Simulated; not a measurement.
# AlSiH2 (sextet): one geometry, many settings

What do other methods and options give for AlSiH2 (sextet) at this geometry, and how long do they take?

The runs use an electronic-structure code, Gaussian basis; the settings change from run to run.

17 further runs of the same task are left out: 4 that didn't finish, 13 set aside as unsound or not needed. Runs told in other sessions of the task aren't counted.

## (1) What is computed

The geometry is a PBE0/def2-TZVP stationary point (not a proven minimum) of the parent state, kept for this charge and spin.

4 atoms, charge 0, spin multiplicity 6.

Atoms are counted from 1 here; the program's logs count them from 0.

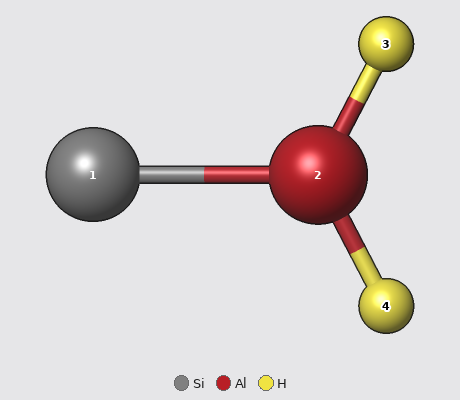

The geometry (silicon grey, aluminium red, hydrogen yellow); atoms are numbered from 1 in the order of the file.

Coordinates:

```xyz
4
AlH2Si
Si    0.0000    0.0000    1.2493
Al    0.0000    0.0000   -1.1594
H     0.0000    1.4055   -1.8880
H     0.0000   -1.4055   -1.8880
```

## (2) CASSCF(11,8)/STO-3G

in.yaml

```yaml
crystal:
  periodic: [false, false, false]
  atoms:
    - {symbol: Si, position_ang: [0.000000, 0.000000, 1.249328]}
    - {symbol: Al, position_ang: [0.000000, 0.000000, -1.159384]}
    - {symbol: H, position_ang: [0.000000, 1.405470, -1.888034]}
    - {symbol: H, position_ang: [0.000000, -1.405470, -1.888034]}
basis:
  gaussian: {orbitals: STO-3G}
magnetization: {spin_polarized: false, initial_magnetization: 5}
correlation: {active_space: {window: {electrons: 11, orbitals: 8}, states: [{multiplicity: 6, weights: [0.5, 1, 0.5]}]}}
scf: {lower_state_search: off}
output: {forces: true}
```

Run with:

```
$ dft run in.yaml --threads 1 --pin off --events-out ev --progress --plain --max-ram 2393MiB
```

Standard output, shortened:

```text
Functional definition: HF
  name "HF"
  cite "Fock, Z. Phys. 61, 126 (1930) doi:10.1007/BF01340294"
  parent pbe
[...]
332 factors; integrals over basis functions are off by at most 2.5e-8 eV
[...]
mean field -14292.77288137 eV, -525.2497154008 hartree, gradient 4.9e-6 eV, S^2 8.750000; 0 other end points of the search recorded, 0 dependent functions left out
reference -14292.77288137 eV, -525.2497154008 hartree; 17, 12 occupied and 3, 8 virtual orbitals, 332 factors
state -14294.28091210 eV, -525.3051345083 hartree
state -14294.11512322 eV, -525.2990418791 hartree
state -14291.08849111 eV, -525.1878152007 hartree
an earlier search ended where averaged states of different weights were degenerate, so these states were given the mean of their weights and the orbitals were optimised with it; in the result, neighbours among these states lie up to 1.7e-1 eV apart
[...]
Total energy: -14293.42063602 eV, -525.2735199454 hartree
Atom 0 at     0.000000     0.000000     1.249328 Å, force    -0.000000     0.000000    -0.734233 eV/Å
Atom 1 at     0.000000     0.000000    -1.159384 Å, force     0.000000    -0.000000     0.435590 eV/Å
Atom 2 at     0.000000     1.405470    -1.888034 Å, force     0.000000    -0.883558     0.149322 eV/Å
Atom 3 at     0.000000    -1.405470    -1.888034 Å, force     0.000000     0.883558     0.149322 eV/Å
Dipole moment:     0.000000    -0.000000     0.053941 e Å
Checks for a lower state left out: stability, starts, cluster_reference, orbital_swaps, neighbouring_geometries, increment
```

Run time: 1.3 s. Hardware: 1 thread of Arm Neoverse V1, shared host.

From the report: 56 determinants; active occupations (of the averaged states) 2.00, 1.75, 1.62, 1.62, 1.00, 1.00, 1.00, 1.00.

## (3) CASCI(7,6)/6-31G

in.yaml: that of step 2 with these lines changed.

```diff
@@ -8,6 +8,5 @@
 basis:
-  gaussian: {orbitals: STO-3G}
+  gaussian: {orbitals: 6-31G}
 magnetization: {spin_polarized: false, initial_magnetization: 5}
-correlation: {active_space: {window: {electrons: 11, orbitals: 8}, states: [{multiplicity: 6, weights: [0.5, 1, 0.5]}]}}
+correlation: {active_space: {window: {electrons: 7, orbitals: 6}, fixed_orbitals: true}}
 scf: {lower_state_search: off}
-output: {forces: true}
```

Launched as before.

Standard output, shortened:

```text
Functional definition: HF
  name "HF"
  cite "Fock, Z. Phys. 61, 126 (1930) doi:10.1007/BF01340294"
  parent pbe
[...]
342 factors; integrals over basis functions are off by at most 1.5e-4 eV
[...]
mean field -14467.00609256 eV, -531.6526678128 hartree, gradient 1.9e-6 eV, S^2 8.750000; 0 other end points of the search recorded, 0 dependent functions left out
reference -14467.00609256 eV, -531.6526678128 hartree; 17, 12 occupied and 13, 18 virtual orbitals, 342 factors
state -14467.00609256 eV, -531.6526678128 hartree
Total energy: -14467.00609256 eV, -531.6526678128 hartree
Checks for a lower state left out: stability, starts, cluster_reference, orbital_swaps, neighbouring_geometries, increment
```

Wall time 0.21 s (1 thread of Arm Neoverse V1, shared host).

From the report: 2 determinants; active occupations 2.00, 1.00, 1.00, 1.00, 1.00, 1.00. With so small a space the active step adds no correlation: the energy is the mean field's.

## (4) HF (ROHF)/6-31G

in.yaml: that of step 3 with these lines changed.

```diff
@@ -10,3 +10,3 @@
 magnetization: {spin_polarized: false, initial_magnetization: 5}
-correlation: {active_space: {window: {electrons: 7, orbitals: 6}, fixed_orbitals: true}}
-scf: {lower_state_search: off}
+hamiltonian: {xc: hf}
+output: {orbitals: {seedname: orbitals}}
```

Launched as before.

Standard output:

```text
Functional definition: HF
  name "HF"
  cite "Fock, Z. Phys. 61, 126 (1930) doi:10.1007/BF01340294"
  parent pbe
  exchange = exact_x
  correlation = 0
342 factors; integrals over basis functions are off by at most 1.5e-4 eV
mean field evaluation 1: about -14465.7987 eV, gradient 9.2e0 eV
mean field evaluation 2: about -14465.8048 eV, gradient 9.2e0 eV
mean field evaluation 4: about -14466.9599 eV, gradient 1.0e0 eV
mean field evaluation 8: about -14467.0061 eV, gradient 8.3e-3 eV
mean field evaluation 16: about -14467.0061 eV, gradient 7.1e-5 eV
mean field evaluation 32: about -14467.0059 eV, gradient 9.5e-2 eV
mean field -14467.22659651 eV, -531.6607711833 hartree, gradient 7.0e-5 eV, S^2 8.750000; 4 other end points of the search recorded, 0 dependent functions left out
reference -14467.22659651 eV, -531.6607711833 hartree; 17, 12 occupied and 13, 18 virtual orbitals, 342 factors
Total energy: -14467.22659651 eV, -531.6607711833 hartree
```

Wall time 0.48 s (1 thread of Arm Neoverse V1, shared host).

## (5) MRCISD+Q(7,6)/6-31G

in.yaml: that of step 4 with these lines changed.

```diff
@@ -10,3 +10,2 @@
 magnetization: {spin_polarized: false, initial_magnetization: 5}
-hamiltonian: {xc: hf}
-output: {orbitals: {seedname: orbitals}}
+correlation: {method: fic_mrcisd_q, electrons: outside_noble_gas, active_space: {window: {electrons: 7, orbitals: 6}, states: [{multiplicity: 6, weights: [0.5, 1, 1, 1]}], root: 1}}
```

Same command.

Standard output:

```text
Functional definition: HF
  name "HF"
  cite "Fock, Z. Phys. 61, 126 (1930) doi:10.1007/BF01340294"
  parent pbe
  exchange = exact_x
  correlation = 0
620 factors; integrals over basis functions are off by at most 9.7e-8 eV
mean field evaluation 1: about -14465.7981 eV, gradient 9.2e0 eV
mean field evaluation 2: about -14465.8047 eV, gradient 9.2e0 eV
mean field evaluation 4: about -14466.9601 eV, gradient 1.0e0 eV
mean field evaluation 8: about -14467.0063 eV, gradient 8.5e-3 eV
mean field evaluation 16: about -14467.0063 eV, gradient 7.4e-5 eV
mean field evaluation 32: about -14466.9714 eV, gradient 1.0e0 eV
mean field -14467.22677868 eV, -531.6607778780 hartree, gradient 1.1e-6 eV, S^2 8.750000; 5 other end points of the search recorded, 0 dependent functions left out
reference -14467.00627063 eV, -531.6526743567 hartree; 17, 12 occupied and 13, 18 virtual orbitals, 620 factors
state -14466.79542326 eV, -531.6449258585 hartree
state -14465.91878115 eV, -531.6127098553 hartree
state -14461.02028899 eV, -531.4326935888 hartree
state -14460.74661910 eV, -531.4226364060 hartree
contracted CI cycle   1: correlation 0.00000000 eV, 0.0000000000 hartree, residual 8.09e0 eV
contracted CI cycle   2: correlation -2.23552668 eV, -0.0821540904 hartree, residual 1.89e0 eV
contracted CI cycle   3: correlation -2.34967277 eV, -0.0863488818 hartree, residual 5.09e-1 eV
contracted CI cycle   4: correlation -2.35839017 eV, -0.0866692401 hartree, residual 1.63e-1 eV
contracted CI cycle   5: correlation -2.35927300 eV, -0.0867016835 hartree, residual 5.17e-2 eV
contracted CI cycle   6: correlation -2.35937353 eV, -0.0867053779 hartree, residual 2.00e-2 eV
contracted CI cycle   7: correlation -2.35938761 eV, -0.0867058953 hartree, residual 7.04e-3 eV
contracted CI cycle   8: correlation -2.35938931 eV, -0.0867059580 hartree, residual 2.27e-3 eV
contracted CI cycle   9: correlation -2.35938949 eV, -0.0867059643 hartree, residual 7.37e-4 eV
state -14466.79542326 eV, -531.6449258585 hartree; corrected -14469.42387504 eV, -531.7415196800 hartree
contracted CI cycle   1: correlation 0.00000000 eV, 0.0000000000 hartree, residual 8.59e0 eV
contracted CI cycle   2: correlation -2.32151917 eV, -0.0853142561 hartree, residual 2.03e0 eV
contracted CI cycle   3: correlation -2.47758860 eV, -0.0910497017 hartree, residual 6.42e-1 eV
contracted CI cycle   4: correlation -2.49596976 eV, -0.0917251969 hartree, residual 2.85e-1 eV
contracted CI cycle   5: correlation -2.50070521 eV, -0.0918992213 hartree, residual 1.63e-1 eV
contracted CI cycle   6: correlation -2.50198134 eV, -0.0919461184 hartree, residual 7.27e-2 eV
contracted CI cycle   7: correlation -2.50221409 eV, -0.0919546717 hartree, residual 3.25e-2 eV
contracted CI cycle   8: correlation -2.50225731 eV, -0.0919562601 hartree, residual 1.21e-2 eV
contracted CI cycle   9: correlation -2.50226220 eV, -0.0919564397 hartree, residual 3.93e-3 eV
contracted CI cycle  10: correlation -2.50226271 eV, -0.0919564586 hartree, residual 1.31e-3 eV
contracted CI cycle  11: correlation -2.50226278 eV, -0.0919564609 hartree, residual 4.51e-4 eV
state -14465.91878115 eV, -531.6127098553 hartree; corrected -14468.78420169 eV, -531.7180121178 hartree
contracted CI cycle   1: correlation 0.00000000 eV, 0.0000000000 hartree, residual 8.31e0 eV
contracted CI cycle   2: correlation -2.80921781 eV, -0.1032368505 hartree, residual 2.42e0 eV
contracted CI cycle   3: correlation -3.07286083 eV, -0.1129255526 hartree, residual 8.77e-1 eV
contracted CI cycle   4: correlation -3.12226139 eV, -0.1147409896 hartree, residual 5.09e-1 eV
contracted CI cycle   5: correlation -3.13480728 eV, -0.1152020426 hartree, residual 2.19e-1 eV
contracted CI cycle   6: correlation -3.13669993 eV, -0.1152715963 hartree, residual 9.00e-2 eV
contracted CI cycle   7: correlation -3.13697773 eV, -0.1152818052 hartree, residual 3.02e-2 eV
contracted CI cycle   8: correlation -3.13701406 eV, -0.1152831403 hartree, residual 1.02e-2 eV
contracted CI cycle   9: correlation -3.13701837 eV, -0.1152832988 hartree, residual 3.79e-3 eV
contracted CI cycle  10: correlation -3.13701890 eV, -0.1152833182 hartree, residual 1.36e-3 eV
contracted CI cycle  11: correlation -3.13701898 eV, -0.1152833212 hartree, residual 5.77e-4 eV
state -14461.02028899 eV, -531.4326935888 hartree; corrected -14465.15732592 eV, -531.5847268916 hartree
contracted CI cycle   1: correlation 0.00000000 eV, 0.0000000000 hartree, residual 7.75e0 eV
contracted CI cycle   2: correlation -2.24518801 eV, -0.0825091377 hartree, residual 1.94e0 eV
contracted CI cycle   3: correlation -2.48591708 eV, -0.0913557675 hartree, residual 1.26e0 eV
contracted CI cycle   4: correlation -2.02195202 eV, -0.0743053661 hartree, residual 2.94e0 eV
contracted CI cycle   5: correlation -2.27653726 eV, -0.0836612013 hartree, residual 8.97e-1 eV
contracted CI cycle   6: correlation -2.33409244 eV, -0.0857763152 hartree, residual 8.44e-1 eV
contracted CI cycle   7: correlation -2.21969745 eV, -0.0815723768 hartree, residual 1.64e0 eV
contracted CI cycle   8: correlation -2.29878101 eV, -0.0844786441 hartree, residual 4.64e-1 eV
contracted CI cycle   9: correlation -2.30831588 eV, -0.0848290441 hartree, residual 1.97e-1 eV
contracted CI cycle  10: correlation -2.31109200 eV, -0.0849310644 hartree, residual 1.33e-1 eV
contracted CI cycle  11: correlation -2.33374395 eV, -0.0857635083 hartree, residual 1.82e0 eV
contracted CI cycle  12: correlation -2.30995479 eV, -0.0848892727 hartree, residual 1.29e-1 eV
contracted CI cycle  13: correlation -2.31121724 eV, -0.0849356671 hartree, residual 1.08e-1 eV
contracted CI cycle  14: correlation -2.31262984 eV, -0.0849875792 hartree, residual 1.26e-1 eV
contracted CI cycle  15: correlation -2.31559263 eV, -0.0850964595 hartree, residual 2.82e-1 eV
contracted CI cycle  16: correlation -2.31184093 eV, -0.0849585870 hartree, residual 1.61e-1 eV
contracted CI cycle  17: correlation -2.31306453 eV, -0.0850035536 hartree, residual 7.77e-2 eV
contracted CI cycle  18: correlation -2.31351311 eV, -0.0850200385 hartree, residual 5.84e-2 eV
contracted CI cycle  19: correlation -2.31484668 eV, -0.0850690463 hartree, residual 2.65e-1 eV
contracted CI cycle  20: correlation -2.31325982 eV, -0.0850107306 hartree, residual 6.53e-2 eV
contracted CI cycle  21: correlation -2.31351578 eV, -0.0850201368 hartree, residual 4.13e-2 eV
contracted CI cycle  22: correlation -2.31372678 eV, -0.0850278909 hartree, residual 5.42e-2 eV
contracted CI cycle  23: correlation -2.31307271 eV, -0.0850038543 hartree, residual 1.46e-1 eV
contracted CI cycle  24: correlation -2.31360033 eV, -0.0850232437 hartree, residual 4.06e-2 eV
contracted CI cycle  25: correlation -2.31368914 eV, -0.0850265077 hartree, residual 2.21e-2 eV
contracted CI cycle  26: correlation -2.31372395 eV, -0.0850277867 hartree, residual 1.63e-2 eV
contracted CI cycle  27: correlation -2.31362879 eV, -0.0850242899 hartree, residual 7.24e-2 eV
contracted CI cycle  28: correlation -2.31370794 eV, -0.0850271985 hartree, residual 1.09e-2 eV
contracted CI cycle  29: correlation -2.31371309 eV, -0.0850273876 hartree, residual 4.85e-3 eV
contracted CI cycle  30: correlation -2.31371486 eV, -0.0850274528 hartree, residual 4.44e-3 eV
contracted CI cycle  31: correlation -2.31371200 eV, -0.0850273478 hartree, residual 7.59e-3 eV
contracted CI cycle  32: correlation -2.31371361 eV, -0.0850274069 hartree, residual 2.13e-3 eV
contracted CI cycle  33: correlation -2.31371397 eV, -0.0850274201 hartree, residual 1.81e-3 eV
contracted CI cycle  34: correlation -2.31371479 eV, -0.0850274502 hartree, residual 5.03e-3 eV
contracted CI cycle  35: correlation -2.31371356 eV, -0.0850274052 hartree, residual 2.99e-3 eV
contracted CI cycle  36: correlation -2.31371409 eV, -0.0850274246 hartree, residual 1.94e-3 eV
contracted CI cycle  37: correlation -2.31371448 eV, -0.0850274390 hartree, residual 2.08e-3 eV
contracted CI cycle  38: correlation -2.31371631 eV, -0.0850275060 hartree, residual 1.13e-2 eV
contracted CI cycle  39: correlation -2.31371428 eV, -0.0850274317 hartree, residual 2.15e-3 eV
contracted CI cycle  40: correlation -2.31371450 eV, -0.0850274398 hartree, residual 1.03e-3 eV
contracted CI cycle  41: correlation -2.31371458 eV, -0.0850274426 hartree, residual 7.87e-4 eV
contracted CI cycle  42: correlation -2.31371970 eV, -0.0850276306 hartree, residual 8.96e-2 eV
contracted CI cycle  43: correlation -2.31371455 eV, -0.0850274414 hartree, residual 6.57e-4 eV
contracted CI cycle  44: correlation -2.31371457 eV, -0.0850274422 hartree, residual 3.30e-4 eV
contracted CI cycle  45: correlation -2.31371458 eV, -0.0850274425 hartree, residual 3.19e-4 eV
contracted CI cycle  46: correlation -2.31371505 eV, -0.0850274599 hartree, residual 1.70e-2 eV
contracted CI cycle  47: correlation -2.31371457 eV, -0.0850274423 hartree, residual 3.17e-4 eV
contracted CI cycle  48: correlation -2.31371458 eV, -0.0850274426 hartree, residual 1.93e-4 eV
contracted CI cycle  49: correlation -2.31371458 eV, -0.0850274427 hartree, residual 9.66e-5 eV
contracted CI cycle  50: correlation -2.31371459 eV, -0.0850274428 hartree, residual 6.14e-4 eV
contracted CI cycle  51: correlation -2.31371458 eV, -0.0850274426 hartree, residual 8.23e-5 eV
contracted CI cycle  52: correlation -2.31371458 eV, -0.0850274426 hartree, residual 3.93e-5 eV
contracted CI cycle  53: correlation -2.31371458 eV, -0.0850274427 hartree, residual 9.08e-5 eV
contracted CI cycle  54: correlation -2.31371458 eV, -0.0850274426 hartree, residual 5.01e-5 eV
contracted CI cycle  55: correlation -2.31371458 eV, -0.0850274426 hartree, residual 2.85e-5 eV
contracted CI cycle  56: correlation -2.31371458 eV, -0.0850274426 hartree, residual 3.75e-5 eV
contracted CI cycle  57: correlation -2.31371460 eV, -0.0850274434 hartree, residual 5.86e-3 eV
contracted CI cycle  58: correlation -2.31371458 eV, -0.0850274426 hartree, residual 3.75e-5 eV
contracted CI cycle  59: correlation -2.31371458 eV, -0.0850274426 hartree, residual 2.68e-5 eV
contracted CI cycle  60: correlation -2.31371458 eV, -0.0850274426 hartree, residual 1.94e-5 eV
contracted CI cycle  61: correlation -2.31371458 eV, -0.0850274427 hartree, residual 3.16e-5 eV
contracted CI cycle  62: correlation -2.31371458 eV, -0.0850274426 hartree, residual 2.18e-5 eV
contracted CI cycle  63: correlation -2.31371458 eV, -0.0850274426 hartree, residual 7.28e-6 eV
state -14460.74661910 eV, -531.4226364060 hartree; corrected -14463.56010664 eV, -531.5260301660 hartree
Total energy: -14468.78420169 eV, -531.7180121178 hartree
```

Wall time 2.8 s (1 thread of Arm Neoverse V1, shared host).

From the report: 2 determinants; active occupations (of the averaged states) 1.29, 1.29, 1.29, 1.14, 1.00, 1.00.

## (6) BCCD/6-31G

in.yaml: that of step 5 with these lines changed.

```diff
@@ -10,2 +10,3 @@
 magnetization: {spin_polarized: false, initial_magnetization: 5}
-correlation: {method: fic_mrcisd_q, electrons: outside_noble_gas, active_space: {window: {electrons: 7, orbitals: 6}, states: [{multiplicity: 6, weights: [0.5, 1, 1, 1]}], root: 1}}
+hamiltonian: {xc: {name: B3LYP}}
+correlation: {method: bccd, electrons: valence, diis_vectors: 1}
```

Launched as before.

Standard output, shortened:

```text
Functional definition: B3LYP
  name "B3LYP"
  cite "Stephens, Devlin, Chabalowski & Frisch, J. Phys. Chem. 98, 11623 (1994) doi:10.1021/j100096a001"
  cite "Becke, Phys. Rev. A 38, 3098 (1988) doi:10.1103/PhysRevA.38.3098"
  cite "Lee, Yang & Parr, Phys. Rev. B 37, 785 (1988) doi:10.1103/PhysRevB.37.785"
  cite "Vosko, Wilk & Nusair, Can. J. Phys. 58, 1200 (1980) doi:10.1139/p80-159"
[...]
342 factors; integrals over basis functions are off by at most 1.5e-4 eV
[...]
mean field -14497.34963833 eV, -532.7677725522 hartree, gradient 4.6e-7 eV, S^2 8.750000; 3 other end points of the search recorded, 0 dependent functions left out
[...]
10 core orbitals not correlated: weight in the atoms' cores, before any rotation towards them, 1.000 or more for the frozen orbitals, at most 0.000 for the correlated occupied ones
reference -14466.80162109 eV, -531.6451536246 hartree; 7, 2 occupied and 13, 18 virtual orbitals, 342 factors
second order -1.45963138 eV of doubles, -0.23712070 eV of singles
cycle   1  -2.14180038 eV  change   -4.4e-1 eV  update   7.5e-2
[...]
cycle  14  -2.40479017 eV  change   -5.2e-6 eV  update   8.4e-6
Total energy: -14469.20641126 eV, -531.7335280334 hartree
```

Wall time 3.2 s (1 thread of Arm Neoverse V1, shared host).

From the report: correlation -2.4048 eV; largest double amplitude 0.11.

## (7) CCSD on UHF/6-31G

in.yaml: that of step 6 with these lines changed.

```diff
@@ -9,4 +9,4 @@
   gaussian: {orbitals: 6-31G}
-magnetization: {spin_polarized: false, initial_magnetization: 5}
-hamiltonian: {xc: {name: B3LYP}}
-correlation: {method: bccd, electrons: valence, diis_vectors: 1}
+magnetization: {spin_polarized: true, initial_magnetization: 5}
+correlation: {method: ccsd, electrons: outside_noble_gas}
+accuracy: high
```

Same command.

Standard output, shortened:

```text
Functional definition: HF
  name "HF"
  cite "Fock, Z. Phys. 61, 126 (1930) doi:10.1007/BF01340294"
  parent pbe
[...]
655 factors; integrals over basis functions are off by at most 3.1e-9 eV
[...]
mean field -14467.32458661 eV, -531.6643722532 hartree, gradient 9.2e-8 eV, S^2 8.812037; 13 other end points of the search recorded, 0 dependent functions left out
determinant -14467.32458661 eV, -531.6643722532 hartree, with singles and doubles -14469.29517402 eV, -531.7367900048 hartree
determinant -14466.66124385 eV, -531.6399948563 hartree, with singles and doubles -14468.55819061 eV, -531.7097063638 hartree
determinant -14465.06706083 eV, -531.5814097108 hartree, with singles and doubles -14467.30773145 eV, -531.6637528373 hartree
determinant -14464.54147588 eV, -531.5620948201 hartree, with singles and doubles -14466.30947402 eV, -531.6270675536 hartree
determinant -14464.15074869 eV, -531.5477358607 hartree, with singles and doubles -14466.32158061 eV, -531.6275124623 hartree
10 core orbitals not correlated: weight in the atoms' cores, before any rotation towards them, 1.000 or more for the frozen orbitals, at most 0.000 for the correlated occupied ones
reference -14467.32458661 eV, -531.6643722532 hartree; 7, 2 occupied and 13, 18 virtual orbitals, 655 factors
second order -1.21793862 eV of doubles, -0.00000000 eV of singles
cycle   1  -1.97101977 eV  change   -4.3e-4 eV  update   6.6e-4
[...]
cycle  18  -1.97175208 eV  change  -8.6e-10 eV  update  8.0e-10
Total energy: -14469.29633869 eV, -531.7368328056 hartree
```

Wall time 2.6 s (1 thread of Arm Neoverse V1, shared host).

From the report: ⟨S²⟩ of the determinant 8.812 (pure sextet: 8.75); correlation -1.9718 eV; T1 0.022; largest double amplitude 0.11.

(Continued in part 2 of 2.)
